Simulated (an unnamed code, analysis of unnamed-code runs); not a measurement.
## Charge state +1 of V_O (F centre) in MgO (Fm-3m)

How does the lattice of MgO (Fm-3m) respond to V_O (F centre) at charge +1, and which states lie at the filling edge? The model is a cell of 216 host atoms with 1 O taken out.

Program: the unnamed code. Level of theory: plane-wave PAW DFT, PBEsol; relaxation and single points of a defect supercell at fixed charge in a uniform background. Results are calculated unless marked as measured.

## 1. Starting point

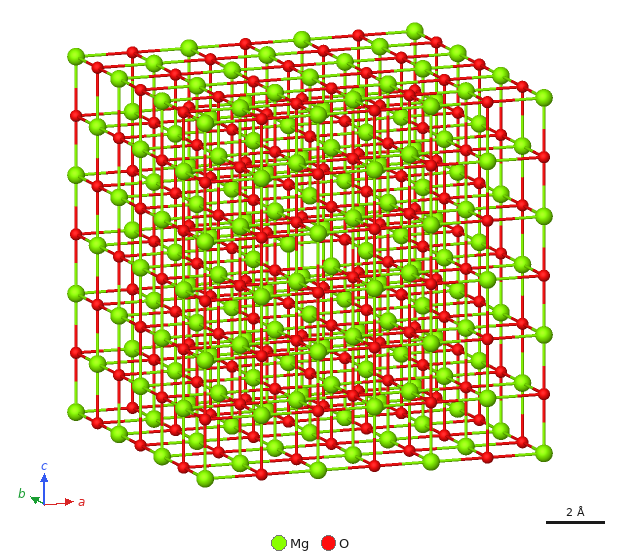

The cell as given, slightly off an axis (magnesium green, oxygen red). Some periodic images of atoms are drawn too.

The cell holds 215 atoms: 108 Mg and 107 O. Cell: a = 12.643 Å, b = 12.643 Å, c = 12.643 Å, α = 90.0°, β = 90.0°, γ = 90.0°. It derives from MgO (space group Fm-3m). Nearest the centre at fractional (0.500, 0.500, 0.500): Mg115 at 2.11 Å, Mg130 at 2.11 Å, Mg177 at 2.11 Å, Mg106 at 2.11 Å, Mg108 at 2.11 Å, Mg107 at 2.11 Å, O142 at 2.98 Å, O189 at 2.98 Å. The cell carries charge +1.

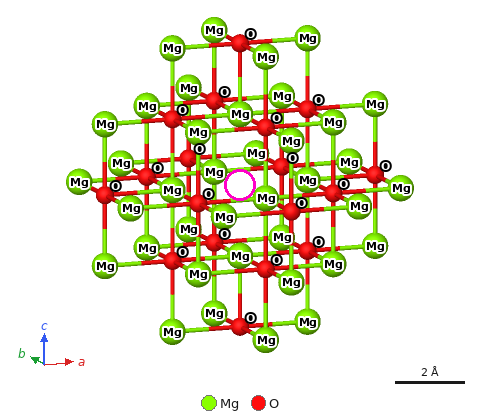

The atoms within 5 Å of the centre. A ring marks the centre wherever it is empty.

The host's dielectric constants go in as inputs: 3.25 for the electrons alone, 10.37 with the ions, computed on the host (DFPT, PBEsol).

The cell's shortest repeat is 12.6 Å.

Spin is on, and the cell's moment is fixed at 1 μB.

## 2. Relaxation, PBEsol

Random displacements of about 0.05 Å break the site symmetry at the start, so that the relaxation can reach a distorted minimum if there is one. Forces are taken at the zone centre alone. The cell holds 1 electron fewer than the neutral one, with a uniform background that keeps it neutral on the whole. The electron count is odd, so at least one spin is unpaired; this run locks the moment at 1 μB.

qp1_M1.relax_smeared/input.yaml reads:

```yaml
crystal:
  lattice:
    - [4.2144038, 0.0, 0.0]
    - [0.0, 4.2144038, 0.0]
    - [0.0, 0.0, 4.2144038]
  atoms:
    - { symbol: Mg, position: [0.0, 0.0, 0.0] }
    - { symbol: Mg, position: [0.0, 0.5, 0.5] }
    - { symbol: Mg, position: [0.5, 0.0, 0.5] }
    - { symbol: Mg, position: [0.5, 0.5, 0.0] }
    - { symbol: O, position: [0.0, 0.0, 0.5] }
    - { symbol: O, position: [0.0, 0.5, 0.0] }
    - { symbol: O, position: [0.5, 0.0, 0.0] }
    - { symbol: O, position: [0.5, 0.5, 0.5] }
  supercell: [3, 3, 3]
  defects: [{ vacancy: 111 }]
total_charge: 1
basis:
  ecutwfc: 420
  xc_grid: 2
hamiltonian:
  xc: pbesol
kpoints:
  mp_grid: { grid: [1, 1, 1] }
magnetization:
  spin_polarized: true
  initial_magnetization: 1
  spin_locking: { lock_magnetization: hard }
scf:
  occupations: { method: fermi_dirac, width: 0.01 }
  max_iter: 60
output:
  forces: true
  charged_corrections: { epsilon: 3.25, static_epsilon: 10.37 }
relax:
  f_tol: 0.01
  max_steps: 80
  random_displacement: { amplitude: 0.05, seed: 7 }
checkpoint:
  write: "../qp1_M1.relax_smeared.run"
  compress: false
  write_wavefunctions: true
  write_every: 100000
```

Launch:

```
dft run input.yaml --threads 12 --pin off --max-ram 56524MiB --backend cuda --events-out ev --progress --plain --runs-dir out
```

Numbers of over 12 decimals in the logs are rounded to 6 here.

The log of the run:

```text
[... repeated set-up lines and file paths are left out, and long positions are rounded to six places ...]
Engine: dft, aarch64-unknown-linux-gnu
Pseudopotentials: kind: paw
Pseudopotential: Mg, paw, valence charge 10, recommended cutoff 420 eV (normal), Mg.paw
Pseudopotential: O, paw, valence charge 6, recommended cutoff 420 eV (normal), O.paw
Functional definition: PBEsol
  exchange = pbesol_x
  correlation = pbesol_c
[...]
Crystal: 215 atoms, lattice volume = 2021.027 Å³
Basis set: ecut = 420 eV, 39607 PW (Γ), exchange–correlation on 180×180×180 points (8 copies of the dense FFT grid, shifted against one another)
Bands: 1076, of which v1, the nominal top of the filled ones, is band 861 counted from 1 (860 counted from 0)
Symmetry: 1 space group operations
k-points: 1
Non-local potential: Mg, projectors of the file, l = 0: 3, l = 1: 2, l = 2: 1
Non-local potential: O, projectors of the file, l = 0: 2, l = 1: 2, l = 2: 1
PAW form: soft (Blöchl's): semilocal exchange-correlation on the pseudo side does not see the compensation charge
PAW frozen core: Mg, regenerated for the run's functional, and the local potential with it (the file was generated under x = pbe(κ = 0.804, μ = 0.219515), c = pbe(β = 0.066725))
PAW frozen core: O, regenerated for the run's functional, and the local potential with it (the file was generated under x = pbe(κ = 0.804, μ = 0.219515), c = pbe(β = 0.066725))
PAW one-centre angular grid: Mg, 110 points (default); XC on 64 Gauss nodes
PAW one-centre angular grid: O, 110 points (default); XC on 64 Gauss nodes
Initial density: superposition of atomic densities (chi_scale 0.1, normalization cell, long waves kept (reshape's long-wave potential 0.35 eV rms))
Starting moments: Σ|m| = 1 μB on 215 of 215 sites
Initial wavefunctions: pseudopotential atomic-orbital guess
[...]
Functional: x = pbesol(κ = 0.804, μ = 0.123457), c = pbesol(β = 0.046)
SCF iter   1: F=—  HF=-266843.619386 eV  |F-HF|=—  |Δ(HF+E_count)|=         —  Δρ=3.71e-2 (↑3.62e-2 ↓3.71e-2)  dr2=5.54e1  dr2_m=6.57e-2  M=1.000 μB ∫|m|=1.053 μB  β_m=0.30  ethr=3.10e-3  ⟨swp⟩=6.0  Hψ=9236  notcnv=0  defer=272
preconditioner: auto → Resta (q_TF=auto, 2.656 Å⁻¹)  ε∞=3.4  [insulator: Δε(μ)=0.627 eV  Ē_g=15.466 eV  σ=0.010 eV  W_gap=1.00  n_scr=618 (ndim 8)  ℏωp=24.2 eV  f_vac=0.000  D(μ)=0.00/eV (n_scr^D=0)  ε∞_Penn≈3.4]
spin=Collinear: Resta preconditioning applied to the charge; magnetization (m = ρ↑ − ρ↓) channel mixes plain (no charge-response kernel on spin).
SCF iter   2: F=—  HF=-266837.138274 eV  |F-HF|=—  |Δ(HF+E_count)|=    6.48e0  Δρ=2.55e-2 (↑2.49e-2 ↓2.55e-2)  dr2=2.82e1  dr2_m=3.74e-2  M=1.000 μB ∫|m|=1.051 μB  β_m=0.62  ethr=3.10e-3  ⟨swp⟩=2.0  Hψ=2485  notcnv=0  defer=422
[...]
SCF iter  10: F=-266835.998939 eV  HF=-266835.998939 eV  |F-HF|=3.17e-7  |Δ(HF+E_count)|=   2.99e-7  Δρ=2.84e-6 (↑2.74e-6 ↓2.84e-6)  dr2=4.60e-7  dr2_m=3.95e-10  M=1.000 μB ∫|m|=1.049 μB  ethr=1.45e-10  ⟨swp⟩=3.0  Hψ=3883  notcnv=0
SCF 1 converged in 10 iterations: F = -266835.998939 eV  dr2 = 4.60e-7
  greatest PAW one-centre occupation: 1.000 electrons in one spin orbital (limit 2), on the Mg atom at site 83 (counted from 0), in its partial waves of l = 0
relax step   1: F+E_penalty+E_count = -266835.99893866 eV  Δ(F+E_penalty+E_count) = +0.000e0 eV  max|allowed force component| = 2.179e0 eV/Å  Δτ_max = 0.0000 Å  (10 SCF iters, dr2 threshold 2.50e-6 eV, accepted)
[... the SCF cycles and remarks between the steps are left out from here to the last step ...]
relax step   2: F+E_penalty+E_count = -266838.56247434 eV  Δ(F+E_penalty+E_count) = -2.564e0 eV  max|allowed force component| = 6.263e-1 eV/Å  Δτ_max = 0.1355 Å  (6 SCF iters, dr2 threshold 1.00e-4 eV, accepted)
relax step   3: F+E_penalty+E_count = -266839.70386625 eV  Δ(F+E_penalty+E_count) = -1.141e0 eV  max|allowed force component| = 2.695e-2 eV/Å  Δτ_max = 0.0582 Å  (6 SCF iters, dr2 threshold 2.45e-5 eV, accepted)
relax step   4: F+E_penalty+E_count = -266839.70387223 eV  Δ(F+E_penalty+E_count) = -5.979e-6 eV  max|allowed force component| = 2.693e-2 eV/Å  Δτ_max = 0.0000 Å  (4 SCF iters, accepted)
[...]
SCF 5 converged in 5 iterations: F = -266839.704737 eV  dr2 = 5.94e-8
[...]
relax step   5: F+E_penalty+E_count = -266839.70473737 eV  Δ(F+E_penalty+E_count) = -8.651e-4 eV  max|allowed force component| = 1.423e-3 eV/Å  Δτ_max = 0.0027 Å  (5 SCF iters, accepted)
[...]
SCF converged after 5 iterations
[...]
- { symbol: O, position: [0.833194, 0.167114, 0.500054] }
    - { symbol: Mg, position: [0.667030, 0.000148, 0.666927] }
    - { symbol: Mg, position: [0.667042, 0.166707, 0.833497] }
    - { symbol: Mg, position: [0.833581, 0.000150, 0.833478] }
    - { symbol: Mg, position: [0.833599, 0.166707, 0.666939] }
    - { symbol: O, position: [0.666718, 0.000150, 0.833260] }
    - { symbol: O, position: [0.666462, 0.167190, 0.666356] }
    - { symbol: O, position: [0.833364, 0.000152, 0.666615] }
    - { symbol: O, position: [0.833351, 0.166957, 0.833246] }
    - { symbol: Mg, position: [0.667030, 0.333279, 5.467968412754386e-5] }
    - { symbol: Mg, position: [0.667636, 0.500150, 0.165569] }
    - { symbol: Mg, position: [0.833600, 0.333265, 0.166612] }
    - { symbol: Mg, position: [0.833777, 0.500151, 5.51551592026041e-5] }
    - { symbol: O, position: [0.666463, 0.333845, 0.167094] }
    - { symbol: O, position: [0.666936, 0.500151, 5.495839555850239e-5] }
    - { symbol: O, position: [0.833366, 0.333590, 5.326610767302866e-5] }
    - { symbol: O, position: [0.833196, 0.500150, 0.167016] }
    - { symbol: Mg, position: [0.666959, 0.333350, 0.333255] }
    - { symbol: Mg, position: [0.675128, 0.500152, 0.500051] }
    - { symbol: Mg, position: [0.834644, 0.332672, 0.500054] }
    - { symbol: Mg, position: [0.834645, 0.500150, 0.332576] }
    - { symbol: O, position: [0.665104, 0.335201, 0.500050] }
    - { symbol: O, position: [0.665108, 0.500150, 0.335103] }
    - { symbol: O, position: [0.833118, 0.333846, 0.333750] }
    - { symbol: O, position: [0.834893, 0.500150, 0.500052] }
    - { symbol: Mg, position: [0.666957, 0.333352, 0.666853] }
    - { symbol: Mg, position: [0.667635, 0.500152, 0.834542] }
    - { symbol: Mg, position: [0.833601, 0.333267, 0.833495] }
    - { symbol: Mg, position: [0.834643, 0.500151, 0.667530] }
    - { symbol: O, position: [0.666461, 0.333847, 0.833013] }
    - { symbol: O, position: [0.665106, 0.500151, 0.665001] }
    - { symbol: O, position: [0.833118, 0.333846, 0.666357] }
    - { symbol: O, position: [0.833195, 0.500152, 0.833091] }
    - { symbol: Mg, position: [0.667031, 0.667022, 5.369128900977656e-5] }
    - { symbol: Mg, position: [0.667043, 0.833593, 0.166609] }
    - { symbol: Mg, position: [0.833603, 0.667034, 0.166611] }
    - { symbol: Mg, position: [0.833582, 0.833575, 5.289746769250879e-5] }
    - { symbol: O, position: [0.666465, 0.666455, 0.167091] }
    - { symbol: O, position: [0.666719, 0.833358, 5.260840497765982e-5] }
    - { symbol: O, position: [0.833367, 0.666713, 5.362357939480047e-5] }
    - { symbol: O, position: [0.833353, 0.833345, 0.166858] }
    - { symbol: Mg, position: [0.666961, 0.666950, 0.333251] }
    - { symbol: Mg, position: [0.667635, 0.834637, 0.500052] }
    - { symbol: Mg, position: [0.834647, 0.667628, 0.500052] }
    - { symbol: Mg, position: [0.833601, 0.833594, 0.333168] }
    - { symbol: O, position: [0.665109, 0.665100, 0.500050] }
    - { symbol: O, position: [0.666463, 0.833113, 0.333744] }
    - { symbol: O, position: [0.833121, 0.666455, 0.333746] }
    - { symbol: O, position: [0.833194, 0.833190, 0.500052] }
    - { symbol: Mg, position: [0.666958, 0.666949, 0.666853] }
    - { symbol: Mg, position: [0.667042, 0.833591, 0.833497] }
    - { symbol: Mg, position: [0.833600, 0.667036, 0.833497] }
    - { symbol: Mg, position: [0.833599, 0.833593, 0.666939] }
    - { symbol: O, position: [0.666463, 0.666456, 0.833015] }
    - { symbol: O, position: [0.666463, 0.833111, 0.666357] }
    - { symbol: O, position: [0.833118, 0.666457, 0.666357] }
    - { symbol: O, position: [0.833351, 0.833346, 0.833247] }
```

The job ended after 9.6 s (1 × NVIDIA GB200 with 12 threads of Arm Neoverse V2, shared host; peak memory 3.9 GiB).

The steps of the relaxation:

| step | energy less that of the first step (eV) | largest force component (eV/Å) |
| --- | --- | --- |
| 1 | 0.0000 | 2.1788 |
| 2 | -2.5635 | 0.6263 |
| 3 | -3.7049 | 0.0269 |
| 4 | -3.7049 | 0.0269 |
| 5 | -3.7058 | 0.0014 |

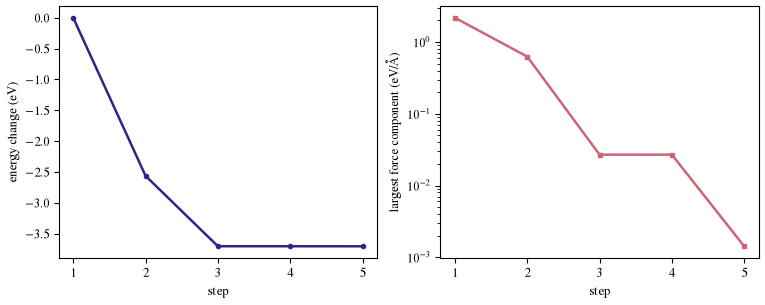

Energy and largest force along the relaxation.

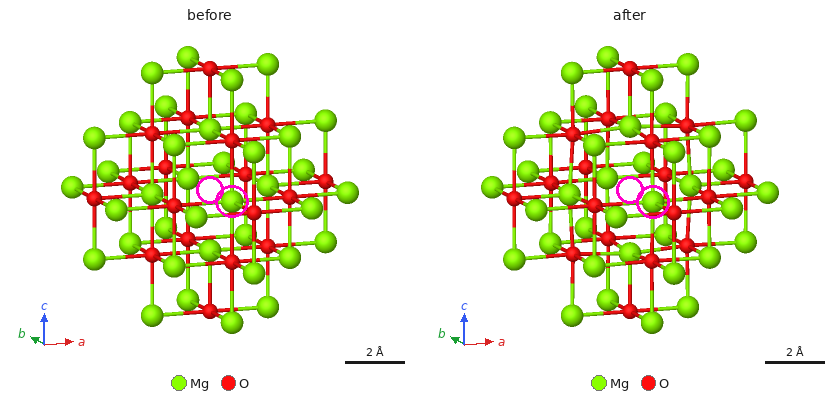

Before and after: the atoms that start within 5 Å of the centre. Mg107, which moves most, is ringed if it is among them. A ring with no atom in it marks the empty centre.

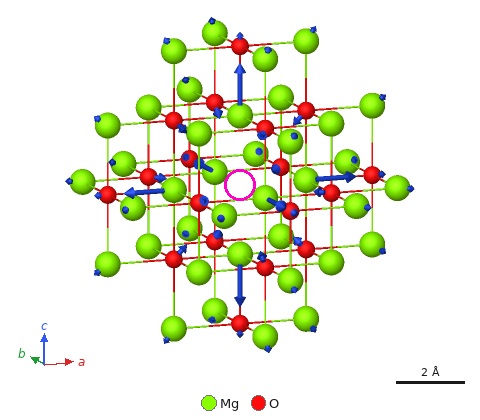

Displacements in the relaxation from the typed sites near the centre, exaggerated, the mean shift taken out; the longest in the cell stands for 0.11 Å. A ring marks the centre wherever it is empty.

The atoms that moved most (Å, from the sites as typed, ahead of the random displacement, the mean shift of all atoms taken out):

| atom | dx | dy | dz | length |
| --- | --- | --- | --- | --- |
| Mg107 | 0.000 | -0.105 | 0.000 | 0.105 |
| Mg106 | -0.105 | 0.000 | 0.000 | 0.105 |
| Mg108 | 0.000 | 0.000 | -0.105 | 0.105 |
| Mg177 | 0.105 | 0.000 | 0.000 | 0.105 |
| Mg130 | 0.000 | 0.105 | 0.000 | 0.105 |
| Mg115 | 0.000 | 0.000 | 0.105 | 0.105 |
| O110 | 0.022 | 0.000 | 0.022 | 0.031 |
| O180 | -0.022 | 0.022 | 0.000 | 0.031 |

The largest force component ends at 0.0014 eV/Å, within the tolerance of 0.01 eV/Å. The energy fell by 3.71 eV, counted from the randomly displaced start.

The atoms nearest to the centre after the run:

| atom | distance (Å) |
| --- | --- |
| Mg106 | 2.210 |
| Mg107 | 2.210 |
| Mg108 | 2.212 |
| Mg115 | 2.213 |
| Mg130 | 2.214 |
| Mg177 | 2.214 |
| O109 | 2.947 |
| O110 | 2.947 |
| O111 | 2.947 |
| O117 | 2.948 |
| O118 | 2.948 |
| O132 | 2.949 |
| O180 | 2.949 |
| O134 | 2.950 |
| O181 | 2.950 |
| O142 | 2.951 |

## 3. Single point on the relaxed structure

This run also reports how far each state near the gap is spread, and the spin density at the nuclei.

qp1_M1.point/input.yaml reads:

```yaml
crystal:
  checkpoint: "../qp1_M1.relax_smeared.run"
  host: checkpoint
total_charge: 1
basis:
  ecutwfc: 420
  xc_grid: 2
hamiltonian:
  xc: pbesol
kpoints:
  mp_grid: { grid: [1, 1, 1] }
magnetization:
  spin_polarized: true
  initial_magnetization: 1
  spin_locking: { lock_magnetization: hard }
scf:
  occupations: { method: fermi_dirac, width: 0.01 }
  max_iter: 60
output:
  forces: true
  eigenvalues: true
  charged_corrections:
    epsilon: 3.25
    static_epsilon: 10.37
    defect_position: [0.5, 0.5, 0.5]
  eigenstates: { localisation: true }
  populations: true
  efg: {}
  band_densities: [{ bands: [v1, v1] }, { bands: [c1, c1] }]
  write_density: true
  write_potential: true
  volumetric_format: npy
checkpoint:
  read: "../qp1_M1.relax_smeared.run"
  write: "../qp1_M1.point.run"
  compress: false
  write_wavefunctions: false
  write_every: 100000
```

The log of the run:

```text
Warning: the atoms were moved onto the symmetric positions of the space group found under crystal.symmetry.tolerance 1.0e-5 (fractional; no operation is sought that the atoms, as they stand in a round [...]
Warning: checkpoint.read: the run can stay near the saved state's solution: 168 site(s) moved relative to the saved geometry (max |Δs| = 4.673e-6 fractional); the SCF starts from the saved state under [...]
[...]
SCF 1 converged in 3 iterations: F = -266839.704738 eV  dr2 = 1.68e-9
[...]
SCF converged after 3 iterations
[...]
spilling = 0.009609 (of n_electrons = 1721.000000)
--- Band densities, each state counted as filled ---
[...]
```

It took 9.3 s on 1 × NVIDIA GB200 with 12 threads; peak memory 2.5 GiB.

States next to the filling edge at the first k-point, on the run's own zero (eigenstates.tsv). The participation number counts the atoms that a state is spread over, of 215; bands count from 0.

| spin | band | energy (eV) | occupation | participation | largest share on | share |
| --- | --- | --- | --- | --- | --- | --- |
| down | 854 | 7.655 | 1.00 | 67.1 | O78 | 0.03 |
| down | 855 | 7.655 | 1.00 | 73.9 | O77 | 0.03 |
| down | 856 | 7.655 | 1.00 | 69.7 | O55 | 0.03 |
| down | 857 | 7.954 | 1.00 | 112.5 | O6 | 0.01 |
| down | 858 | 7.954 | 1.00 | 112.1 | O13 | 0.01 |
| down | 859 | 7.954 | 1.00 | 113.0 | O7 | 0.01 |
| down | 860 | 11.148 | 0.00 | 15.3 | Mg106 | 0.10 |
| down | 861 | 12.787 | 0.00 | 203.4 | Mg106 | 0.01 |
| down | 862 | 14.285 | 0.00 | 84.6 | Mg106 | 0.04 |
| down | 863 | 14.285 | 0.00 | 84.4 | Mg108 | 0.05 |
| down | 864 | 14.285 | 0.00 | 84.5 | Mg107 | 0.04 |
| up | 855 | 7.654 | 1.00 | 79.2 | O45 | 0.02 |
| up | 856 | 7.654 | 1.00 | 68.9 | O55 | 0.03 |
| up | 857 | 7.953 | 1.00 | 112.0 | O7 | 0.01 |
| up | 858 | 7.953 | 1.00 | 112.0 | O5 | 0.01 |
| up | 859 | 7.953 | 1.00 | 111.2 | O30 | 0.01 |
| up | 860 | 9.845 | 1.00 | 14.2 | Mg106 | 0.10 |
| up | 861 | 12.713 | 0.00 | 213.9 | O5 | 0.01 |
| up | 862 | 14.041 | 0.00 | 32.8 | Mg106 | 0.08 |
| up | 863 | 14.041 | 0.00 | 31.8 | Mg107 | 0.09 |
| up | 864 | 14.041 | 0.00 | 34.5 | Mg108 | 0.08 |
| up | 865 | 14.502 | 0.00 | 136.0 | O79 | 0.02 |

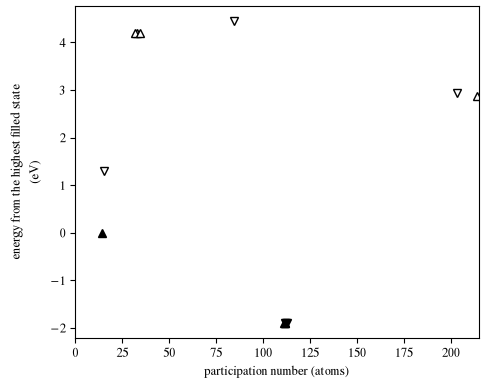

States next to the filling edge at the first k-point: energy against spread. Filled marks are occupied, open marks empty; triangles up and down are the spins.

Under PBEsol at the zone centre alone, the highest filled state is spin up, spread over 14 of 215 atoms, and the lowest empty one, 1.30 eV above it, is spin down, spread over 15 of 215 atoms.

The atoms' spheres hold 0.26 of the 1 μB, none over 0.02 μB.

Contact couplings A = (2/3) μ0 ge μB gN μN ρs / (2S h), for each element's most abundant magnetic isotope:

| atom | isotope | distance from the centre (Å) | contact spin density (e/Å³) | A (MHz) |
| --- | --- | --- | --- | --- |
| O109 | 17O | 2.95 | 0.144 | -12.9 |
| O110 | 17O | 2.95 | 0.144 | -12.9 |
| O111 | 17O | 2.95 | 0.144 | -12.9 |
| O117 | 17O | 2.95 | 0.144 | -12.9 |
| O118 | 17O | 2.95 | 0.144 | -12.9 |
| O132 | 17O | 2.95 | 0.144 | -12.9 |
| O134 | 17O | 2.95 | 0.144 | -12.9 |
| O142 | 17O | 2.95 | 0.144 | -12.9 |
| O180 | 17O | 2.95 | 0.144 | -12.9 |
| O181 | 17O | 2.95 | 0.144 | -12.9 |

From the caveats of place-levels on the PBEsol run of this state at the zone centre alone, each cut to its opening words:

- charge +1 (1 μB): its only k-point is the zone centre, where a defect's energies can be off by tenths of an eV or more
- charge +1 (1 μB): flagged: stability check not made

## 4. Results

* charge: +1
* total moment: 1.00 μB, locked in the input
* energy gained in the first finished relaxation of this state as set up: 3.71 eV, from the randomly displaced start
* largest displacement from the ideal sites: 0.11 Å
* atoms nearest to the centre: Mg 2.21, Mg 2.21, Mg 2.21, Mg 2.21, Mg 2.21, Mg 2.21 Å
* correction by place-levels, image charge and alignment (PBEsol): 0.12 eV
* highest filled state at the first k-point: spin up, spread over 14 of 215 atoms
* lowest empty state at the first k-point: 1.30 eV above it, spin down, spread over 15 of 215 atoms
* largest contact hyperfine coupling: -12.9 MHz (17O, O109)

**Reading.** At charge +1 the cell relaxes by 3.71 eV from its start (a figure that depends in part on that start) in its first finished relaxation; after the last one (PBEsol) atoms stand up to 0.11 Å from the ideal sites; at the first k-point the highest filled state is spread over 14 of 215 atoms and the lowest empty one lies 1.30 eV above it. place-levels (PBEsol) holds charge +1 at 1 μB, and puts (+1/0) at 2.58 eV above the valence top, with a gap of 4.62 eV. The energy fell by 3.706 eV from the randomly displaced start; against the sites as typed, Mg107 ends farthest off, by 0.11 Å, once the mean shift is taken out. Against a neutral run at the same places, place-levels reads the difference in charge as narrow (1.68 Å where it is widest against the cell, wide from 2.19 Å); the carrier so read can be that of either run. Limits: PBEsol makes the gap too small and tends to spread out bound carriers.

[Logs are printed without paths, hosts, clocks, repeated set-up lines and the standing remarks that a program may print on its own settings, such as how far it seeks lower states.]

[Hosts, paths, dates, database ids (printed as entryN), source tags and the programs' standing remarks are cut or masked in the printed files.]

[A defect's name tells the site on which it was built; relaxed atoms can leave that site.]

[For some hosts the program warned that the k-mesh of the response run may be too coarse for force constants and the static dielectric constant; such warnings are not shown here.]
